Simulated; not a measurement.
# 1T-PbI₂ monolayer stretched by 1 %: density of states by element and shell

1T-PbI₂ monolayer stretched by 1 %, a = 4.601 Å in the plane. A PBEsol calculation by the program (a plane-wave cutoff of 420 eV and 6 × 6 × 1 k-points). The curves are smoothed (Gaussian, σ = 0.17 eV). Zero is the top of the valence band.

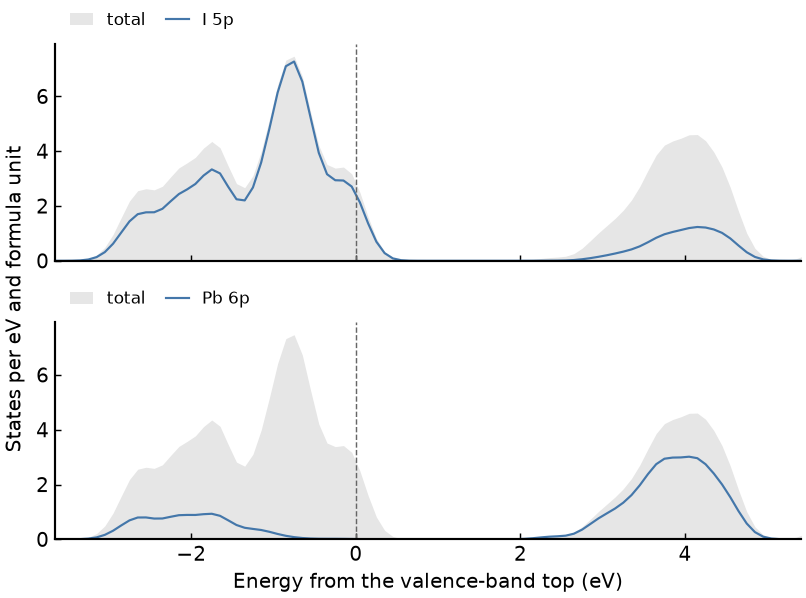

## Read from the plot

1. What are the highest filled states made of?
2. Where in the plot is the highest peak of filled states, and what makes it?
3. What are the lowest empty states made of?

## Answers

1. Nearly all I 5p (94 %), counted over the uppermost 1 eV.
2. Near −0.8 eV; nearly all I 5p (98 %).
3. Mostly Pb 6p (72 %) with I 5p (20 %), counted over 1.5 eV from the edge.

PBEsol as a rule gives too small a gap. Spin–orbit coupling is left out. It splits the 6p states of Pb by over 1 eV, which narrows such gaps, often by several tenths of an eV.

Run time: 7.9 s on 4 threads of Arm Neoverse V1, shared host (SCF, states at listed k-points and DOS, PBEsol, PbI2, 3 atoms, k-mesh 6×6×1, cutoff 420 eV).
